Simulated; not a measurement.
Single-point calculation of CH6GeS2

CH6GeS2, computed with RKS rPW86-PBE/6-31G*.

The geometry comes from this level: PBE0-D4/def2-TZVP.

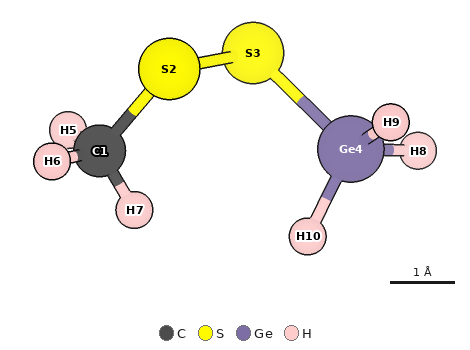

Figure 1. The structure as given in the input (ball-and-stick view, seen on its broad side; atoms are numbered from 1 in the order of the input). Sticks mark near contacts. Bond lengths as drawn: C–H 1.09 Å, C–S 1.80 Å, Ge–H 1.53 to 1.54 Å, Ge–S 2.23 Å and S–S 2.05 Å.

Key numbers

```json
{"quantity": "outcome", "value": "converged"}
{"quantity": "total energy", "value": "−79359.5733 eV"}
{"quantity": "SCF solution under orbital rotations", "value": "stable"}
{"quantity": "hardware", "value": "4 threads of Arm Neoverse V1, 23 GiB of memory available, shared host"}
{"quantity": "wall time", "value": "1.9 s (CPU time 7.2 s)"}
{"quantity": "peak memory", "value": "0.49 GiB"}
```

Input file
```yaml
crystal:
  periodic: [false, false, false]
  atoms:
    - {symbol: C, position_ang: [-0.353156, 1.530653, -1.176463]}
    - {symbol: S, position_ang: [0.482276, 1.519977, 0.418773]}
    - {symbol: S, position_ang: [1.649938, -0.161993, 0.288442]}
    - {symbol: Ge, position_ang: [0.205122, -1.654352, 1.107373]}
    - {symbol: H, position_ang: [0.368930, 1.589502, -1.989955]}
    - {symbol: H, position_ang: [-0.979864, 2.425737, -1.182349]}
    - {symbol: H, position_ang: [-0.985275, 0.650555, -1.294273]}
    - {symbol: H, position_ang: [0.882683, -3.030931, 1.003618]}
    - {symbol: H, position_ang: [-0.110352, -1.301510, 2.566575]}
    - {symbol: H, position_ang: [-1.077202, -1.618739, 0.261261]}
basis:
  gaussian: {orbitals: "6-31G*", fitting: {mean_field: cc-pVTZ-jkfit}}
hamiltonian: {xc: {name: rPW86-PBE}}
scf: {lower_state_search: light}
```

Command:
```bash
dft run in.yaml --threads 4 --pin off --events-out ev --progress --plain --max-ram 10444MiB
```

Output
```
Functional definition: rPW86-PBE
  name "rPW86-PBE"
  cite "Murray, Lee & Langreth, J. Chem. Theory Comput. 5, 2754 (2009) doi:10.1021/ct900365q"
  cite "Perdew, Burke & Ernzerhof, Phys. Rev. Lett. 77, 3865 (1996) doi:10.1103/PhysRevLett.77.3865"
  parent pbe
  exchange = rpw86_x
  correlation = pbe_c
708 factors; integrals over basis functions are off by at most 1.7e-1 eV
mean field evaluation 1: about -79354.6588 eV, gradient 4.8e1 eV
mean field evaluation 2: about -79348.9191 eV, gradient 6.6e1 eV
mean field evaluation 4: about -79359.5553 eV, gradient 2.5e0 eV
mean field evaluation 8: about -79359.5731 eV, gradient 5.9e-2 eV
mean field evaluation 16: about -79359.5732 eV, gradient 3.1e-5 eV
mean field -79359.57315251 eV, -2916.4105215042 hartree, gradient 3.1e-5 eV, S^2 0.000000; 0 other end points of the search recorded, 0 dependent functions left out
reference -79359.57326201 eV, -2916.4105255282 hartree; 38, 38 occupied and 62, 62 virtual orbitals, 708 factors
Total energy: -79359.57326201 eV, -2916.4105255282 hartree
```
